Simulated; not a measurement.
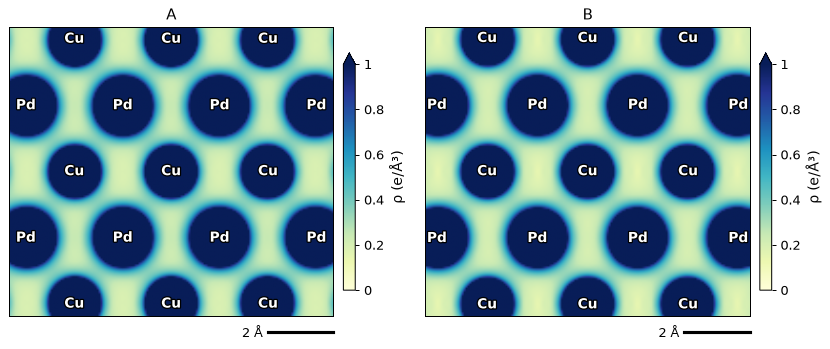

CuPd. The valence charge density (pseudo) of two cells that differ in size and shape, on the (011̄) plane of each (indices in the axes of the calculation cell), at one length scale and on one colour scale; one has 12.1 and the other 12.6 Å³ an atom.

These are results of DFT LDA, scalar-relativistic, plane waves, PAW, not measurements.

Core electrons are frozen (PAW), and the valence fields are smoothed inside the atomic spheres.

The larger cell:

```
Cu Pd
1.0
     3.06870    0.00000    0.00000
     0.00000    3.06870    0.00000
     0.00000    0.00000    2.67038
Cu Pd
1 1
Direct
  0.00000 0.00000 0.00000
  0.50000 0.50000 0.50000
```

The smaller cell: a = 2.958 Å, b = 2.958 Å, c = 2.759 Å, α = 90.00°, β = 90.00°, γ = 90.00°.

Question: Which panel shows the smaller cell, and what does the compression change?

Answer: Panel A is the smaller cell, by 4 % in volume. From the larger cell to the smaller, Cu–Pd goes from 2.55 to 2.51 Å, and the density at its midpoint from 0.35 to 0.38 e/Å³; the pressure goes from 1.1 to 10 GPa.

Of two timed runs behind this (LDA single point; inputs of 2 atoms), the shorter took 8.5 s of wall time and the longer 9.8 s, on one thread of Intel Xeon 6975P-C (Granite Rapids). The hosts were shared, so the times are rough. The program was a development build.
